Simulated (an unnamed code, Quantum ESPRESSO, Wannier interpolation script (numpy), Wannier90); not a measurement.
# TiNb: intrinsic spin Hall effect, part 2 of 2

Wanted: a Wannier model of TiNb with spin–orbit coupling and its spin Hall conductivity.

Quantum ESPRESSO and Wannier90; PBE, plane waves, spinors with spin–orbit coupling; Wannier interpolation.

So far. Step 2 (Self-consistent run): The run, held to time reversal, converged; its Fermi energy lies at 15.65 eV on this program's zero.

## Step 7: Check of the interpolation

Level of this step: PBE plane-wave DFT on spinors with spin-orbit coupling, PseudoDojo norm-conserving fully relativistic potentials; Wannier interpolation (Wannier90).

Before any sum the model is held against the path.

File w.win:

```
(the same file with)
geninterp = true
```

The run is started by

```console
OMP_NUM_THREADS=1 postw90.x w > geninterp.out
```

The program printed:

```text
[excerpt: banners, tables of k-points and intermediate centres left out]
                                    SYSTEM
                                    ------
                              Lattice Vectors (Ang)
                    a_1     1.641004  -2.318045   0.000000
                    a_2     1.641004   2.318045   0.000000
                    a_3     0.000000   0.000000   4.645946
                   Unit Cell Volume:      35.34564  (Ang^3)
                        Reciprocal-Space Vectors (Ang^-1)
                    b_1     1.914433  -1.355277   0.000000
                    b_2     1.914433   1.355277  -0.000000
                    b_3    -0.000000   0.000000   1.352402
 *----------------------------------------------------------------------------*
 |   Site       Fractional Coordinate          Cartesian Coordinate (Ang)     |
 +----------------------------------------------------------------------------+
 | ti   1   0.50000   0.50000   0.50000   |    1.64100   0.00000   2.32297    |
 | nb   1   0.00000   0.00000   0.00000   |    0.00000   0.00000   0.00000    |
 *----------------------------------------------------------------------------*
 *-------------------------------- POSTW90 -----------------------------------*
 |  Number of Wannier Functions               :                36             |
 |  Number of electrons per state             :                 1             |
 |  Scissor shift applied to conduction bands :             0.000             |
 |  Number of valence bands                   :       not defined             |
 |  Fermi energy (eV)                         :             0.000             |
 |  Output verbosity (1=low, 5=high)          :                 1             |
 |  Timing Level (1=low, 5=high)              :                 1             |
[... cut ...]
 *----------------------------------------------------------------------------*
 *------------------------Generic Band Interpolation--------------------------*
 |  Compute Properties at given k-points      :                 T             |
 |  Calculate band gradients                  :                 F             |
 |  Write data into a single file             :                 T             |
 *----------------------------------------------------------------------------*
 *---------------------------------- K-MESH ----------------------------------*
 +----------------------------------------------------------------------------+
 |                    Distance to Nearest-Neighbour Shells                    |
 |                    ------------------------------------                    |
 |          Shell             Distance (Ang^-1)          Multiplicity         |
 |          -----             -----------------          ------------         |
 +----------------------------------------------------------------------------+
 | The b-vectors are chosen automatically                                     |
 | The following shells are used:                       1,  2,  3             |
 +----------------------------------------------------------------------------+
 |                        Shell   # Nearest-Neighbours                        |
 |                        -----   --------------------                        |
 |                          1               2                                 |
 |                          2               4                                 |
 |                          3               2                                 |
 +----------------------------------------------------------------------------+
 | Completeness relation is fully satisfied [Eq. (B1), PRB 56, 12847 (1997)]  |
 +----------------------------------------------------------------------------+
 |                  b_k Vectors (Ang^-1) and Weights (Ang^2)                  |
 |                  ----------------------------------------                  |
 |            No.         b_k(x)      b_k(y)      b_k(z)        w_b           |
 |            ---        --------------------------------     --------        |
 +----------------------------------------------------------------------------+
 |                           b_k Directions (Ang^-1)                          |
 |                           -----------------------                          |
 |            No.           x           y           z                         |
 |            ---        --------------------------------                     |
 +----------------------------------------------------------------------------+
 Reading restart information from file w.chk :
 written on   at 01:20:51 ... done
 *---------------------------------------------------------------------------*
 |                      Generic Band Interpolation routines                  |
 *---------------------------------------------------------------------------*
 |                                All done.                                  |
 *---------------------------------------------------------------------------*
 *===========================================================================*
 *===========================================================================*
 All done: postw90 exiting
```

Wannier model against the run's bands. The electronic bands at the labelled points (eV, zero at the Fermi level; # counts the bands kept):

| point | #5 | #6 | #7 | #8 | #9 | #10 | #11 | #12 |
| --- | --- | --- | --- | --- | --- | --- | --- | --- |
| Γ | -1.15 | -1.15 | 0.71 | 0.71 | 0.73 | 0.73 | 0.78 | 0.78 |
| Y | -2.59 | -2.59 | -1.00 | -1.00 | 1.69 | 1.69 | 2.96 | 2.96 |
| C0 | -2.00 | -2.00 | -1.18 | -1.18 | 0.39 | 0.39 | 2.85 | 2.85 |
| Σ0 | -2.00 | -2.00 | -1.18 | -1.18 | 0.39 | 0.39 | 2.85 | 2.85 |
| Γ | -1.15 | -1.15 | 0.71 | 0.71 | 0.73 | 0.73 | 0.78 | 0.78 |
| Z | -0.72 | -0.72 | -0.32 | -0.32 | 0.15 | 0.15 | 0.47 | 0.47 |

The same for DFT:

| point | #5 | #6 | #7 | #8 | #9 | #10 | #11 | #12 |
| --- | --- | --- | --- | --- | --- | --- | --- | --- |
| Γ | -1.15 | -1.15 | 0.71 | 0.71 | 0.73 | 0.73 | 0.78 | 0.78 |
| Y | -2.58 | -2.58 | -0.99 | -0.99 | 1.63 | 1.63 | 2.92 | 2.92 |
| C0 | -2.00 | -2.00 | -1.18 | -1.18 | 0.40 | 0.40 | 2.75 | 2.75 |
| Σ0 | -2.00 | -2.00 | -1.18 | -1.18 | 0.40 | 0.40 | 2.75 | 2.75 |
| Γ | -1.15 | -1.15 | 0.71 | 0.71 | 0.73 | 0.73 | 0.78 | 0.78 |
| Z | -0.72 | -0.72 | -0.24 | -0.24 | 0.16 | 0.16 | 0.49 | 0.49 |

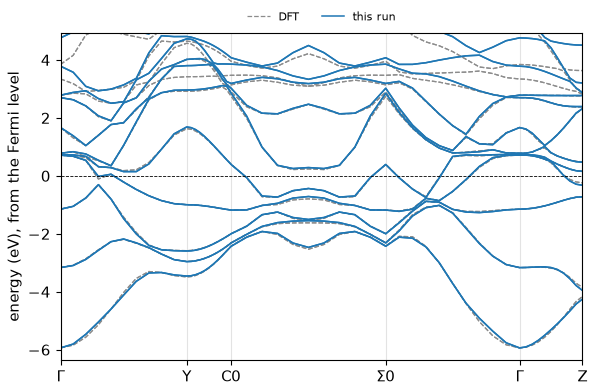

Electronic bands along the path; dashed: DFT.

Read from the output:

```yaml
miss_along_the_path_near_the_fermi_energy_r_m_s: 0.024 eV
miss_along_the_path_near_the_fermi_energy_largest: 0.0941 eV
```

## Step 8: Interpolation on dense meshes

Now the model is summed over the zone. Several meshes show the convergence; the finer ones use the symmetry of the state to skip equivalent points.

A script takes Wannier90's subspace and gauge as they are, with no iterations of its own, and reads the exact spin matrices. Pairs of states closer than 0.02 eV are damped in the spin and orbital sums (the key broadening serves the optics alone). Meshes are rounded to multiples of the Wannier mesh, and the results are averaged over the point group, which imposes its zeros and equalities. 

File berry.in:

```
seed = w
model = wannier90
reduce_mesh = true
fermi_energy = 15.64973
temperature = 100
threads = 4
electrons = 9
meshes = 25 25 15  50 50 30  75 75 45
outer_window = 9.51 55.51
frozen_window = 9.51 18.65
broadening = 0.2
```

The run is started by

```console
python berry.py berry.in
```

The program printed:

```text
Wannier interpolation of Berry-phase quantities

 bands 74, functions 36, k-points 75 (5 5 3), neighbours 8
 states in the outer window: 68 to 72; frozen: 10 to 20
 subspace: Omega_I = 31.5582 A^2 [...]; least singular value of the projections 5.63e-02; [...]; share on the trial orbitals 0.9725
 total spread 54.3273 A^2
   n      centre (A)                     spread (A^2)
   1    1.6410    0.0000    2.3230     1.9770
   2    1.6410    0.0000    2.3230     1.9770
   3    1.6410    0.0000    2.3230     2.0314
   4    1.6410    0.0000    2.3230     2.0314
   5    1.6410    0.0000    2.3230     2.0142
   6    1.6410    0.0000    2.3230     2.0142
[...]
sums are averaged over 16 operations of the point group (8 with time reversal)
 Fermi level of the model for 9 electrons at 100 K: 15.6519 eV (+2 meV from the typed one)
 model ready after 6 s

 anomalous Hall conductivity at the Fermi level (S/cm)
   mesh            T = 0: yz          zx          xy    |  T: yz          zx          xy       seconds   points summed
   25   25   15          0.0         0.0         0.0  |         0.0         0.0         0.0       5.9      9375
   50   50   30          0.0         0.0         0.0  |         0.0         0.0         0.0       8.7     13950
   75   75   45          0.0         0.0         0.0  |         0.0         0.0         0.0      23.4     38400
 mesh 25 25 15: spin Hall z:xy x:yz y:zx     -31.0     191.3      41.1; orbital    4187.4    4496.1    3401.9; Nernst   0.000   0.000   0.000
 mesh 50 50 30: spin Hall z:xy x:yz y:zx     -50.3     195.3      28.1; orbital    4206.3    4643.5    3436.5; Nernst   0.000   0.000   0.000
 mesh 75 75 45: spin Hall z:xy x:yz y:zx     -48.8     213.3      54.6; orbital    4220.7    4694.7    3440.2; Nernst   0.000   0.000   0.000
 largest part removed by the averaging on the shifted mesh 25 25 15 (noise of model and mesh): ahc 0, shc 34, ohc 492

 at the Fermi level, T = 100 K: states below 9.000, density of states 3.728 /eV a cell
[...]
plasma energies xx yy zz (eV):    6.881    6.259    6.061
[...]
spin Hall conductivity ((hbar/e) S/cm); rows current, columns field
   x         0.0        0.0        0.0
             0.0        0.0      213.3
             0.0     -207.6        0.0
   y         0.0        0.0      -49.9
             0.0        0.0        0.0
            54.6        0.0        0.0
   z         0.0      -48.8        0.0
            23.7        0.0        0.0
             0.0        0.0        0.0
 orbital (atom-centred) Hall conductivity ((hbar/e) S/cm); rows current, columns field
   x         0.0        0.0        0.0
             0.0        0.0     4694.7
             0.0    -4322.8        0.0
   y         0.0        0.0    -2918.2
             0.0        0.0        0.0
          3440.2        0.0        0.0
   z         0.0     4220.7        0.0
         -4342.7        0.0        0.0
             0.0        0.0        0.0
[...]
done after 44 s
```

Elapsed: 45 s, on 4 threads; peak memory 0.4 GiB.

The model follows the run's bands within 1.5 eV of the Fermi energy to 24 meV r.m.s. and 94 meV at worst, inside the 50 and 400 meV that were set as limits.

On the meshes from coarse to fine the spin Hall component z:xy at 100 K reads -31, -50 and -49 (hbar/e) S/cm. The last step changes it by about 3 %.

T = 100 K, mesh [75, 75, 45]. Spin Hall conductivity against shift of the Fermi energy, zero at the neutral filling; values in (hbar/e) S/cm:

| shift of the Fermi energy (eV) | z:xy | x:yz | y:zx |
| --- | --- | --- | --- |
| -1.4 | 47.8 | 32.0 | -5.80 |
| -1.2 | 225 | 197 | 202 |
| -1.0 | 132 | 170 | 69.6 |
| -0.8 | -129 | -70.3 | -214 |
| -0.6 | -231 | -136 | -17.2 |
| -0.4 | -42 | -162 | 109 |
| -0.2 | -175 | -621 | 185 |
| 0.0 | -48.8 | 213 | 54.6 |
| 0.2 | -160 | 5.9 | -93.3 |
| 0.4 | -412 | -77.9 | 37.3 |
| 0.6 | -193 | -55.9 | -85.6 |
| 0.8 | -407 | -280 | -311 |
| 1.0 | -241 | -275 | -305 |
| 1.2 | -194 | -224 | -206 |
| 1.4 | -228 | -235 | -183 |

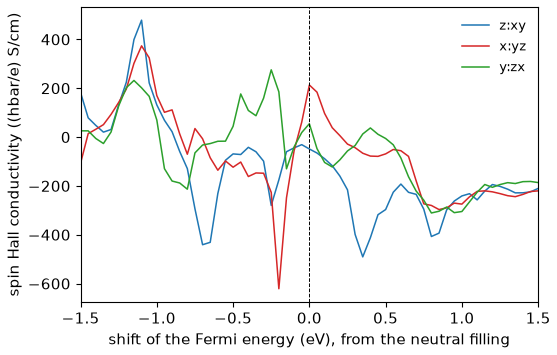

Spin Hall conductivity, plotted against shift of the Fermi energy.

Lorentzian half width 0.2 eV; sound only where both levels lie in the frozen window. Interband conductivity against photon energy:

| photon energy (eV) | Re xx (S/cm) | Re yy (S/cm) | Re zz (S/cm) |
| --- | --- | --- | --- |
| 0.000 | 5248 | 3935 | 3822 |
| 0.500 | 6224 | 5415 | 6731 |
| 1.000 | 4524 | 5090 | 5011 |
| 1.500 | 3495 | 3507 | 3875 |
| 2.000 | 3947 | 4349 | 4108 |
| 2.500 | 5563 | 6215 | 5640 |
| 3.000 | 6506 | 6865 | 6745 |
| 3.500 | 8466 | 7735 | 8526 |
| 4.000 | 10032 | 10175 | 10594 |
| 4.500 | 7994 | 9927 | 7774 |
| 5.000 | 5395 | 7624 | 5494 |
| 5.500 | 4204 | 4538 | 3927 |
| 6.000 | 3483 | 3413 | 3051 |

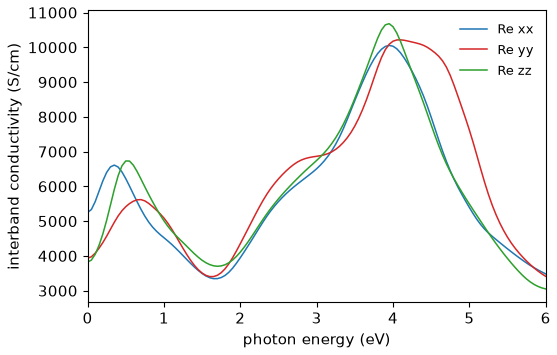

Interband conductivity, plotted against photon energy.

## Step 9: Spin Hall conductivity by postw90

postw90 gives one component by its own formula, as a check of size and sign.

File w.win:

```
(the same file with)
berry = true
berry_task = shc
shc_method = qiao
berry_kmesh = 20 20 12
shc_alpha = 1
shc_beta = 2
shc_gamma = 3
kubo_adpt_smr = false
kubo_smr_fixed_en_width = 0.05
fermi_energy_min = 14.6497
fermi_energy_max = 16.6497
fermi_energy_step = 0.1
```

The run is started by

```console
OMP_NUM_THREADS=1 mpirun -n 4 postw90.x w > shc.out
```

The program printed:

```text
[excerpt: banners, tables of k-points and intermediate centres left out]
                                    SYSTEM
                                    ------
                              Lattice Vectors (Ang)
                    a_1     1.641004  -2.318045   0.000000
                    a_2     1.641004   2.318045   0.000000
                    a_3     0.000000   0.000000   4.645946
                   Unit Cell Volume:      35.34564  (Ang^3)
                        Reciprocal-Space Vectors (Ang^-1)
                    b_1     1.914433  -1.355277   0.000000
                    b_2     1.914433   1.355277  -0.000000
                    b_3    -0.000000   0.000000   1.352402
 *----------------------------------------------------------------------------*
 |   Site       Fractional Coordinate          Cartesian Coordinate (Ang)     |
 +----------------------------------------------------------------------------+
 | ti   1   0.50000   0.50000   0.50000   |    1.64100   0.00000   2.32297    |
 | nb   1   0.00000   0.00000   0.00000   |    0.00000   0.00000   0.00000    |
 *----------------------------------------------------------------------------*
 *-------------------------------- POSTW90 -----------------------------------*
 |  Number of Wannier Functions               :                36             |
 |  Number of electrons per state             :                 1             |
 |  Scissor shift applied to conduction bands :             0.000             |
 |  Number of valence bands                   :       not defined             |
 |  Fermi energy     :      21 steps from   14.650 to   16.650 eV             |
 |  Output verbosity (1=low, 5=high)          :                 1             |
 |  Timing Level (1=low, 5=high)              :                 1             |
[... cut ...]
 +----------------------------------------------------------------------------+
 | Completeness relation is fully satisfied [Eq. (B1), PRB 56, 12847 (1997)]  |
 +----------------------------------------------------------------------------+
 |                  b_k Vectors (Ang^-1) and Weights (Ang^2)                  |
 |                  ----------------------------------------                  |
 |            No.         b_k(x)      b_k(y)      b_k(z)        w_b           |
 |            ---        --------------------------------     --------        |
 +----------------------------------------------------------------------------+
 |                           b_k Directions (Ang^-1)                          |
 |                           -----------------------                          |
 |            No.           x           y           z                         |
 |            ---        --------------------------------                     |
 +----------------------------------------------------------------------------+
 Reading restart information from file w.chk :
 written on   at 01:20:51 ... done
 Reading overlaps from w.mmn in get_AA_R
 Reading spin matrices from w.spn in get_SS_R : Created
 Reading spin matrices from w.spn in get_SHC_R : Created
 Reading overlaps from w.mmn in get_SHC_R
 Properties calculated in module  b e r r y
   * Spin Hall Conductivity
     Qiao's SHC (Phys.Rev.B 98.214402)
     Fermi energy scan
 Calculation started
   k-points       wall      diff
 Interpolation grid: 20 20 12
 Using fixed smearing
       fixed smearing width    0.050 eV
 Output data files related to Spin Hall conductivity:
   * w-shc-fermiscan.dat
 All done: postw90 exiting
```

Hardware: 4 MPI ranks.

T = 0 K, mesh [20, 20, 12]. Spin Hall conductivity, z:xy against shift of the Fermi energy, zero at the Fermi energy typed for the model:

| shift of the Fermi energy (eV) | spin Hall conductivity, z:xy ((hbar/e) S/cm) |
| --- | --- |
| -1.000 | 161 |
| -0.900 | -22.4 |
| -0.800 | -118 |
| -0.700 | -318 |
| -0.600 | -703 |
| -0.500 | -73.1 |
| -0.400 | 32.7 |
| -0.300 | -116 |
| -0.200 | -64 |
| -0.100 | -57.1 |
| 0.000 | -56.6 |
| 0.100 | -83.9 |
| 0.200 | -125 |
| 0.300 | -1587 |
| 0.400 | -1024 |
| 0.500 | -834 |
| 0.600 | -122 |
| 0.700 | -251 |
| 0.800 | -310 |
| 0.900 | -177 |
| 1.000 | -225 |

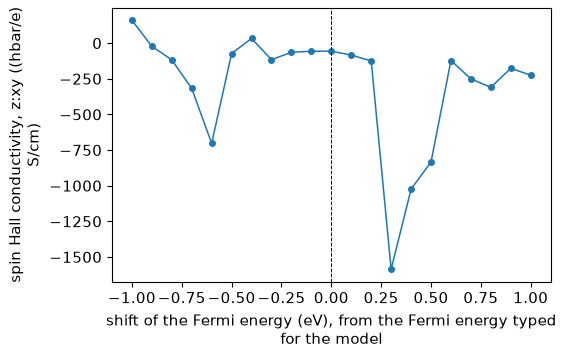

Spin Hall conductivity, z:xy, plotted against shift of the Fermi energy.

The scan is centred on the Fermi energy typed for the model. At zero temperature and on this coarse mesh it is a rough check: at zero shift it gives -56.6, and the dense sum at 100 K gave -48.8 for this component. The two also damp close pairs of states differently (0.05 and 0.02 eV), which matters where spin–orbit splittings are that small.

## Step 10: Outcome

| Item | Value |
| --- | --- |
| spin Hall conductivity z:xy (spin:current,field) at 100 K | -49 (hbar/e) S/cm |
| Wannier functions | 36, miss along the path 24 meV r.m.s. near the Fermi energy |

What this shows: The spin Hall conductivity z:xy is -49 (hbar/e) S/cm (in doubt, see below). Within ±1.0 eV this spin Hall component is largest in size, about -491, with the Fermi energy shifted by 0.35 eV, and it changes sign in that range; away from zero shift the mesh wasn't checked. The largest component of the tensor is another one, x:yz with 213 on the last mesh and 195 on the one before. In doubt: the spin Hall value (not converged in the mesh; on the coarsest mesh the averaging over the point group removed a part that isn't small against it). Only the intrinsic part is computed; wherever there are carriers, scattering adds side-jump and skew parts of either sign. The cell comes from a database of computed structures and need not be a phase that has been made.

[Logs and program files are shortened in this print: banners, set-up blocks, solver, clock and traceback lines can be left out without a mark of their own.]

[Logs are printed without paths, hosts, clocks, repeated set-up lines and the standing remarks that a program may print on its own settings, such as how far it seeks lower states.]

[Hosts, paths, dates, database ids (printed as entryN), source tags and the programs' standing remarks are cut or masked in the printed files.]

[Where a cell is said to come from a database of computed structures, the database is the Materials Project.]

[Lattice constants of own cells that a recipe calls measured were typed without a cited source.]

[This study's Quantum ESPRESSO runs used version 7.5.]
